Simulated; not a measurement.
# Magnons of YVO₃

YVO₃ (space group Pnma, No. 62), with a = 5.589 Å, b = 7.550 Å and c = 5.282 Å. Magnons computed with PBEsol with a Hubbard term (U − J = 3.2 eV on V, a chosen value on which the result depends), from exchange couplings between the atomic moments.

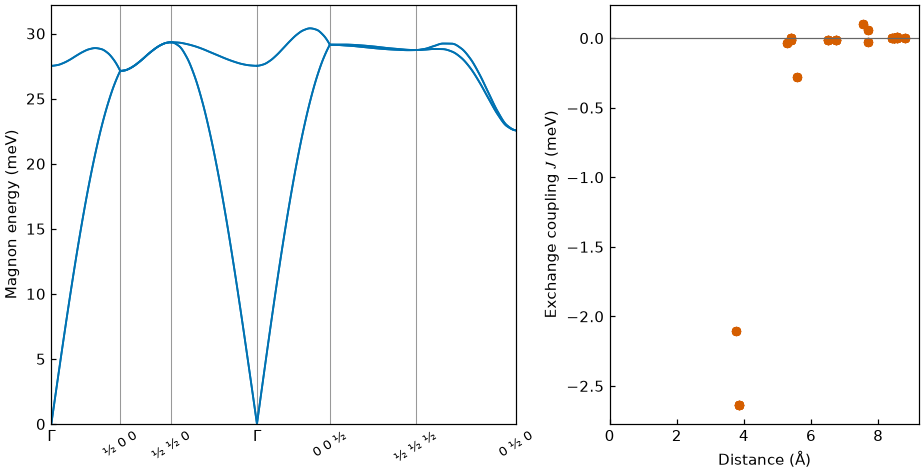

The order computed is antiferromagnetic, with moments of 1.46 μB on V. It is the lowest of the few orders that were tried for this material, which needn't be the order found in nature. Four branches, one for each magnetic atom of the cell and coinciding in pairs, reach up to 30.4 meV, between (0, 0, ½) and Γ, about 27 % of the way from (0, 0, ½). From Γ towards (½, 0, 0) the energy starts out roughly in proportion to the wavevector, as it should in an antiferromagnet. The right-hand panel shows the strongest couplings. The largest, −2.6 meV between V atoms 3.84 Å apart, favours antiparallel moments. Energies are minus the sum of J e·e′ over all pairs, each counted twice, with unit vectors e. Points other than Γ are given in units of the reciprocal lattice vectors of the cell. The energy of a magnon is set by couplings divided by the moment that turns. Here that is 1.9 μB an atom, more than the 1.5 μB inside the region counted as the atom: part of the spin density lies outside it. The calculation knows no magnetic anisotropy, which would open a small gap at Γ.

Cost of the run (SCF, exchange couplings and bands, from a saved state, PBEsol+U, spin-polarised, YVO3, 20 atoms, k-mesh 6×4×6, cutoff 420 eV): 55 s of wall time on 1 × NVIDIA GB200 (shared by up to 2 runs) with 32 threads of Arm Neoverse V2, shared host. The earlier runs whose files it reads are not counted.
